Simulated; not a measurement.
# Run report: W$_{4}$S$_{8}$F, single-point calculation (part 1 of 2)

System: W$_{4}$S$_{8}$F (slab, 13 atoms in the cell).
Method: DFT PBE+D3(BJ), scalar-relativistic, plane waves, PAW, spin-polarised.

The structure derives from a Materials Project entry. It belongs to a series of runs on one base structure; here: F at a bridge S-S site.

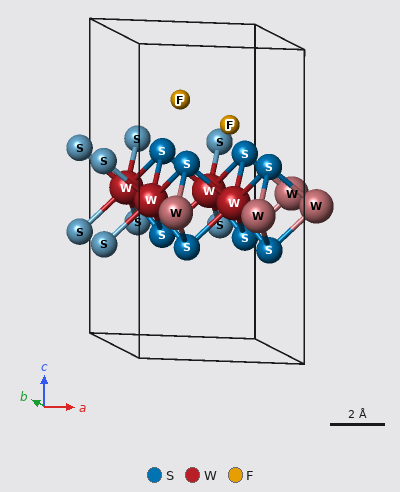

Figure 1. The input geometry (ball-and-stick view of the cell of the calculation, with the vacuum cut short, seen slightly off an axis; neighbours outside the cell are drawn fainter). An atom can appear more than once, as a periodic image.

**Input**
```yaml
crystal:
  lattice:
    - [6.3185046585, 5.7e-09, 0.0]
    - [-3.1592523342, 5.4719855453, 0.0]
    - [0.0, 0.0, 20.572112507]
  atoms:
    - { symbol: S, position: [0.3375151523, 0.1624848477, 0.4083455372] }
    - { symbol: S, position: [0.337506651, 0.6632770882, 0.4083027705] }
    - { symbol: S, position: [0.8367229118, 0.162493349, 0.4083027705] }
    - { symbol: S, position: [0.8378856106, 0.6621143894, 0.4086959564] }
    - { symbol: W, position: [0.1709738235, 0.3290261765, 0.4849526125] }
    - { symbol: W, position: [0.1708616696, 0.8294899741, 0.4853011843] }
    - { symbol: W, position: [0.6705100259, 0.3291383304, 0.4853011843] }
    - { symbol: W, position: [0.6703552588, 0.8296447412, 0.484927042] }
    - { symbol: S, position: [0.3372236956, 0.1627763044, 0.5612973318] }
    - { symbol: S, position: [0.3403287777, 0.667320183, 0.5611662063] }
    - { symbol: S, position: [0.832679817, 0.1596712223, 0.5611662063] }
    - { symbol: S, position: [0.8372911316, 0.6627088684, 0.5621780383] }
    - { symbol: F, position: [0.536812141, 0.963187859, 0.6443828553], spin: 0.29 }
basis:
  ecutwfc: 600.0
  fft_grid_basis: typed
kpoints:
  mp_grid: { grid: [12, 12, 1] }
hamiltonian:
  xc: pbe
  dispersion: d3bj
  pseudopotentials: { kind: paw }
scf:
  occupations: { method: gaussian, width: 0.05 }
output:
  forces: true
  eigenvalues: true
  populations: true
  band_densities:
    - { e_range: [-2.0, -1.0] }
    - { e_range: [-1.0, -0.5] }
    - { e_range: [-0.5, -0.25] }
    - { e_range: [-0.25, 0.0] }
    - { e_range: [0.0, 0.25] }
    - { e_range: [0.25, 0.5] }
    - { e_range: [0.5, 1.0] }
    - { e_range: [1.0, 1.5] }
  band_residual_tolerance: 1.0e-05
  write_potential: true
  elf: true
  write_density: true
  volumetric_format: npy
efield:
  axis: 3
  dipole_correction: true
  ramp_width: 0.04
magnetization:
  spin_polarized: true
checkpoint:
  read: start.run
  write: ck
  compress: false
  write_wavefunctions: false
  write_every: 100000
```

Hardware: 4 threads of Arm Neoverse N1, 98 GiB of memory available, shared host.

Command:
```bash
dft run input.yaml --threads 4 --pin off --max-ram 8847MiB --backend cpu --events-out ev --progress --plain --runs-dir out
```

**Log**
```
Warning: checkpoint.read: spin seed differs: saved 873d8b6c9f01…, current 9ea06baa5efc…; the loaded state replaces the seed-built initial guess (but the starting_ns of a DFT+U solve that opens without the state's occupation matrices), so the run may converge into the producing seed's basin, or, where the symmetry group that follows from this deck's starting moments and starting_ns does not hold the saved magnetisation, lose that magnetisation at its first build. Where atoms have moved since the state was saved, this difference can also decide whether moments are moved with them. A self-consistent run of this deck without the state starts from its starting moments and, under a DFT+U term, its starting_ns
Engine: dft, aarch64-unknown-linux-gnu
Pseudopotentials: kind: paw
Pseudopotential: S, paw, valence charge 6, recommended cutoff 420 eV (normal), S.paw
Pseudopotential: W, paw, valence charge 14, recommended cutoff 420 eV (normal), W.paw
Pseudopotential: F, paw, valence charge 7, recommended cutoff 420 eV (normal), F.paw
Functional definition: PBE
  parameter kappa = 0.804
  parameter beta = 0.06672455060314922
  exchange = pbe_x(kappa = kappa, mu = beta*pi^2/3)
  correlation = pbe_c(beta = beta)
Crystal: 13 atoms, lattice volume = 711.276 Å³
Basis set: ecut = 600 eV, 23747 PW (Γ), exchange–correlation on 108×108×360 points (8 copies of the dense FFT grid, shifted against one another)
Bands: 69, of which v1, the nominal top of the filled ones, is band 56 counted from 1 (55 counted from 0)
Symmetry: 2 space group operations
k-points: 43 of 144 (time reversal used)
Non-local potential: S, projectors of the file, l = 0: 2, l = 1: 2, l = 2: 2
Non-local potential: W, projectors of the file, l = 0: 3, l = 1: 2, l = 2: 2, l = 3: 1
Non-local potential: F, projectors of the file, l = 0: 2, l = 1: 2, l = 2: 1
PAW form: soft (Blöchl's): semilocal exchange-correlation on the pseudo side does not see the compensation charge
PAW one-centre angular grid: S, 110 points (default); XC on 64 Gauss nodes
PAW one-centre angular grid: W, 590 points (default); XC on 64 Gauss nodes
PAW one-centre angular grid: F, 110 points (default); XC on 64 Gauss nodes
Initial density: read from a saved state, or passed on in memory by an earlier SCF of this step, an earlier step, the calling program or the single point that the run made first
Starting moments: Σ|m| = 0.29 μB on 1 of 13 sites; this step starts from the density that it was given
Initial wavefunctions: pseudopotential atomic-orbital guess
Functional: x = pbe(κ = 0.804, μ = 0.2195149727645171), c = pbe(β = 0.06672455060314922)
iter 1 solved again at ethr=1.12e-6 eV; its pass at ethr=3.10e-3 eV (dr2=1.24e-3 eV) is discarded
SCF iter   1: F=—  HF=-49575.123051 eV  |F-HF|=—  |Δ(HF+E_count)|=         —  Δρ=2.91e-4 (↑1.13e-4 ↓2.91e-4)  dr2=9.16e-4  dr2_m=1.93e-4  M=0.694 μB ∫|m|=0.720 μB  β_m=1.20  ethr=1.12e-6  p=-0.379 e·Å  D=-9.65e-2 V/Å  ΔV_dip=1.98 eV  dr2_dipole=1.14e-4  V_vac-E_F(+/−)=7.62/5.64 eV  ⟨swp⟩=4.0  Hψ=49013  notcnv=0
efield: sawtooth ramp at fractional position 0.9800 (handed on by an earlier solve), width 0.0400; the density the first Hamiltonian is built on has a dipole p = -0.379 e·Å; the dipole correction subtracts the counter field D = -9.65e-2 V/Å, which shifts the + side's vacuum level by +1.98 eV against the − side's; the planar-averaged density in the ramp window peaks in size at 1.2e-7 e/Å³
preconditioner: auto → LDOS  [metal: Δε(μ)=0.008 eV  Ē_g=8.501 eV  σ=0.050 eV  W_gap=0.09  n_scr=84 (ndim 8)  ℏωp=12.4 eV  f_vac=0.660  D(μ)=6.93/eV (n_scr^D=38)]
spin=Collinear: LDOS preconditioning applied to the charge; magnetization (m = ρ↑ − ρ↓) channel mixes plain (no charge-response kernel on spin).
SCF iter   2: F=—  HF=-49575.123123 eV  |F-HF|=—  |Δ(HF+E_count)|=   7.17e-5  Δρ=3.12e-4 (↑1.25e-4 ↓3.12e-4)  dr2=2.04e-3  dr2_m=7.18e-5  M=0.716 μB ∫|m|=0.743 μB  β_m=0.57  ethr=8.25e-7  p=-0.379 e·Å  D=-9.64e-2 V/Å  ΔV_dip=1.98 eV  dr2_dipole=2.41e-4  V_vac-E_F(+/−)=7.62/5.63 eV  ⟨swp⟩=2.0  Hψ=6058  notcnv=0
density mixer auto → msr1: a metal under ldos (density of states about μ 0.69 of a free-electron gas's, 84 screened modes)
SCF iter   3: F=—  HF=-49575.123074 eV  |F-HF|=—  |Δ(HF+E_count)|=   4.93e-5  Δρ=2.77e-4 (↑1.09e-4 ↓2.77e-4)  dr2=1.63e-3  dr2_m=6.33e-5  M=0.717 μB ∫|m|=0.745 μB  β_m=0.78  ethr=8.25e-7  p=-0.378 e·Å  D=-9.63e-2 V/Å  ΔV_dip=1.98 eV  dr2_dipole=1.79e-4  V_vac-E_F(+/−)=7.62/5.64 eV  ⟨swp⟩=1.0  Hψ=5935  notcnv=0
SCF iter   4: F=—  HF=-49575.122946 eV  |F-HF|=—  |Δ(HF+E_count)|=   1.28e-4  Δρ=9.54e-5 (↑8.00e-5 ↓9.54e-5)  dr2=2.71e-4  dr2_m=8.85e-6  M=0.712 μB ∫|m|=0.741 μB  β_m=0.87  ethr=8.25e-7  p=-0.377 e·Å  D=-9.60e-2 V/Å  ΔV_dip=1.97 eV  dr2_dipole=1.72e-5  V_vac-E_F(+/−)=7.61/5.64 eV  ⟨swp⟩=1.5  Hψ=6128  notcnv=0
SCF iter   5: F=—  HF=-49575.123062 eV  |F-HF|=—  |Δ(HF+E_count)|=   1.16e-4  Δρ=4.70e-5 (↑3.73e-5 ↓4.70e-5)  dr2=2.10e-5  dr2_m=8.58e-6  M=0.705 μB ∫|m|=0.734 μB  β_m=0.88  ethr=2.44e-7  p=-0.377 e·Å  D=-9.60e-2 V/Å  ΔV_dip=1.97 eV  dr2_dipole=5.01e-7  V_vac-E_F(+/−)=7.62/5.64 eV  ⟨swp⟩=1.4  Hψ=5984  notcnv=0
SCF iter   6: F=—  HF=-49575.122917 eV  |F-HF|=—  |Δ(HF+E_count)|=   1.46e-4  Δρ=1.31e-5 (↑1.31e-5 ↓1.19e-5)  dr2=3.32e-6  dr2_m=6.35e-7  M=0.702 μB ∫|m|=0.731 μB  β_m=0.84  ethr=1.89e-8  p=-0.377 e·Å  D=-9.60e-2 V/Å  ΔV_dip=1.98 eV  dr2_dipole=7.51e-8  V_vac-E_F(+/−)=7.62/5.64 eV  ⟨swp⟩=2.5  Hψ=9389  notcnv=0
SCF iter   7: F=—  HF=-49575.122918 eV  |F-HF|=—  |Δ(HF+E_count)|=   8.07e-7  Δρ=7.18e-6 (↑5.37e-6 ↓7.18e-6)  dr2=1.13e-6  dr2_m=1.70e-7  M=0.703 μB ∫|m|=0.732 μB  β_m=0.76  ethr=2.99e-9  p=-0.378 e·Å  D=-9.61e-2 V/Å  ΔV_dip=1.98 eV  dr2_dipole=7.25e-8  V_vac-E_F(+/−)=7.62/5.64 eV  ⟨swp⟩=3.1  Hψ=11826  notcnv=0
SCF iter   8: F=—  HF=-49575.122918 eV  |F-HF|=—  |Δ(HF+E_count)|=   2.90e-7  Δρ=3.79e-6 (↑1.81e-6 ↓3.79e-6)  dr2=1.10e-7  dr2_m=4.09e-8  M=0.704 μB ∫|m|=0.733 μB  β_m=0.76  ethr=1.02e-9  p=-0.377 e·Å  D=-9.60e-2 V/Å  ΔV_dip=1.98 eV  dr2_dipole=1.12e-9  V_vac-E_F(+/−)=7.62/5.64 eV  ⟨swp⟩=2.6  Hψ=10475  notcnv=0
SCF iter   9: F=—  HF=-49575.122918 eV  |F-HF|=—  |Δ(HF+E_count)|=   5.20e-8  Δρ=1.94e-6 (↑1.11e-6 ↓1.94e-6)  dr2=3.69e-8  dr2_m=9.80e-9  M=0.704 μB ∫|m|=0.734 μB  β_m=0.74  ethr=9.01e-11  p=-0.377 e·Å  D=-9.60e-2 V/Å  ΔV_dip=1.98 eV  dr2_dipole=1.15e-9  V_vac-E_F(+/−)=7.62/5.64 eV  ⟨swp⟩=22.0  Hψ=58484  notcnv=0
SCF iter  10: F=—  HF=-49575.122918 eV  |F-HF|=—  |Δ(HF+E_count)|=   1.24e-8  Δρ=8.29e-7 (↑5.73e-7 ↓8.29e-7)  dr2=6.23e-9  dr2_m=2.27e-9  M=0.704 μB ∫|m|=0.734 μB  β_m=0.84  ethr=3.32e-11  p=-0.377 e·Å  D=-9.60e-2 V/Å  ΔV_dip=1.98 eV  dr2_dipole=2.96e-11  V_vac-E_F(+/−)=7.62/5.64 eV  ⟨swp⟩=14.3  Hψ=48525  notcnv=0
SCF iter  11: F=-49575.122918 eV  HF=-49575.122918 eV  |F-HF|=3.27e-10  |Δ(HF+E_count)|=   1.58e-8  Δρ=3.07e-7 (↑2.15e-7 ↓3.07e-7)  dr2=2.26e-9  dr2_m=2.24e-10  M=0.704 μB ∫|m|=0.734 μB  ethr=5.61e-12  p=-0.377 e·Å  D=-9.60e-2 V/Å  ΔV_dip=1.98 eV  dr2_dipole=1.59e-10  V_vac-E_F(+/−)=7.62/5.64 eV  ⟨swp⟩=12.8  Hψ=44820  notcnv=0
SCF 1 converged in 11 iterations: F = -49575.122918 eV  dr2 = 2.26e-9
  greatest PAW one-centre occupation: 1.000 electrons in one spin orbital (limit 2), on the W atom at site 6 (counted from 0), in its partial waves of l = 0
```

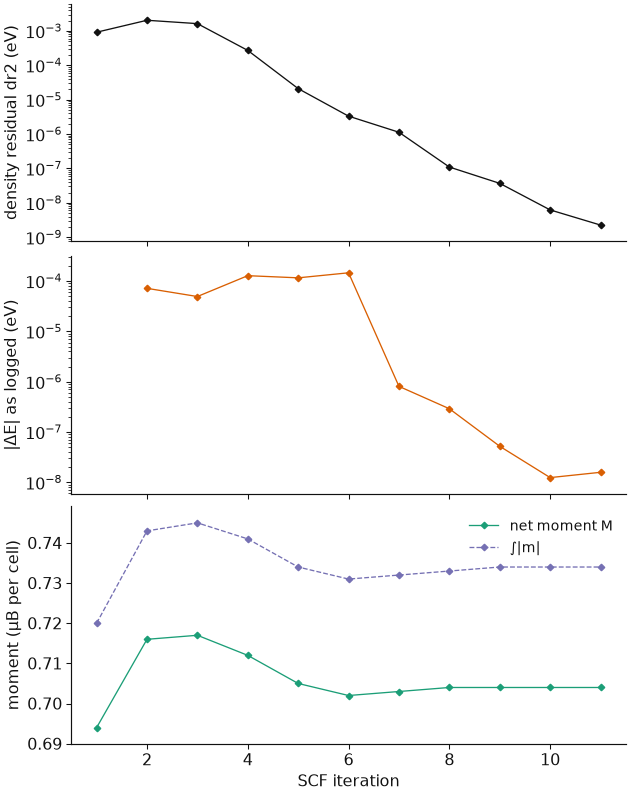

Figure 2. Convergence of the self-consistent field: density residual dr2, size of the energy change and magnetic moment against the SCF iteration. The residual comes down, with one marked jump up, by a factor of about 2, at step 2. The net moment stays at 0.7 μB per cell.

```
WARN: The output density's exchange-correlation potential varies sharply where the density is thin. Do not read a vacuum level from v_tot or v_xc, or from such a field of the output density. On a cell that repeats whose density bears no net charge and no dipole along the vacuum's axis use v_es (v_loc + v_h of the components); under efield.dipole_correction with no amplitude use v_es + v_field, which holds any external_charges[].barrier, or the levels of the report's work_function block, which leave it out; under a non-zero efield.amplitude the vacuum is tilted and has no level; on a cell that repeats and bears such a dipole with no correction it is tilted too, and efield.dipole_correction with no amplitude gives each side of its ramp a level where efield: is served; in a cell that repeats whose density bears a net charge (total_charge, or a fill off its count) it is curved and has none; of a slab under crystal.periodic whose density bears no net charge use v_es, which has a level on each side, short of where the two are joined; of another it falls or rises all the way out and has none; of a slab beside external_charges read slab_vacuum_level instead, which it has where they leave it neutral. The grid or the basis barely resolves most such structure, and the values can differ between equally converged runs; as a rule a tighter scf.convergence.dr2_threshold does not remove it. Where the density itself ripples (under the LDA too) a higher basis.ecutwfc lessens it. The files hold the spikes' plane waves up to the density's cutoff. Files: v_tot_of_output_density and the like, and their columns of v_z.tsv (output.write_potential); v_xc_of_output_density and the like, and their columns of v_comp_z.tsv (output.write_potential_components). Measured: with its Gaussian average of σ = 0.25 Å subtracted twice, the exchange-correlation potential is over 0.1 eV at 20 of the grid points where the equally averaged density (valence and model cores) is under 1e-3 e/Å³, and 0.142 eV at the most among them, at an averaged density of 8.0e-4 e/Å³. The input density's (outcome.potential() and, of a run that writes arrays, v_tot and v_xc) is over 0.1 eV, so measured, at 30 points of its own thin density, 0.228 eV at the most. See output.write_potential in the manual, Limitations
SCF converged after 11 iterations
Magnetization: 0.7045 μB (55.8522 up, 55.1478 down)
Absolute magnetization: 0.7338 μB (∫|ρ↑−ρ↓|, with the PAW one-centre terms)
Spin contamination: 0.0112 ħ² per cell (⟨S²⟩ above its minimum at these occupations)
Per-site moments (μB) at R_I (Å): [(0.004144814485552369, 0.9939140928120138), (0.0006505151299298918, 0.9936100326282207), (0.0006505151299297998, 0.9936100326282207), (0.008163600782457881, 0.9937245333893704), (0.08117482876258891, 0.9914629698782473), (0.02083312395343724, 0.9873761634992608), (0.02083312395343723, 0.987376163499261), (0.014444799261250958, 0.9866810779940105), (0.01595688908060584, 0.9908802101988489), (0.05465742929592482, 0.980150373285179), (0.05465742929592481, 0.9801503732851795), (0.009008530329782423, 0.9962450088703017), (0.26730463798830273, 0.980150373285179)]
Free energy (F): -49575.122918 eV
Harris-Foulkes:  -49575.122918 eV  (|F-HF|=3.27e-10)
Internal energy: -49575.114397 eV  (E = F + TS)
E sigma→0 (E₀):  -49575.118658 eV
Entropy (-TS):   -0.008521 eV (-0.655 meV/atom)
Fermi energy:    -1.247062 eV
Dipole field:    D = -0.096037 V/Å  (p = -0.377498 e·Å, saw-weighted, corrected)
Work function:   Φ+ = 7.6167 eV   Φ− = 5.6410 eV
Levels:          The Fermi level and band energies are counted from a zero that moves with the ramp; work functions are not
```

The run behind this (13 atoms in its input) took 14 min (wall time) on 4 threads of Arm Neoverse N1. The machine was shared, and the program was a development build.
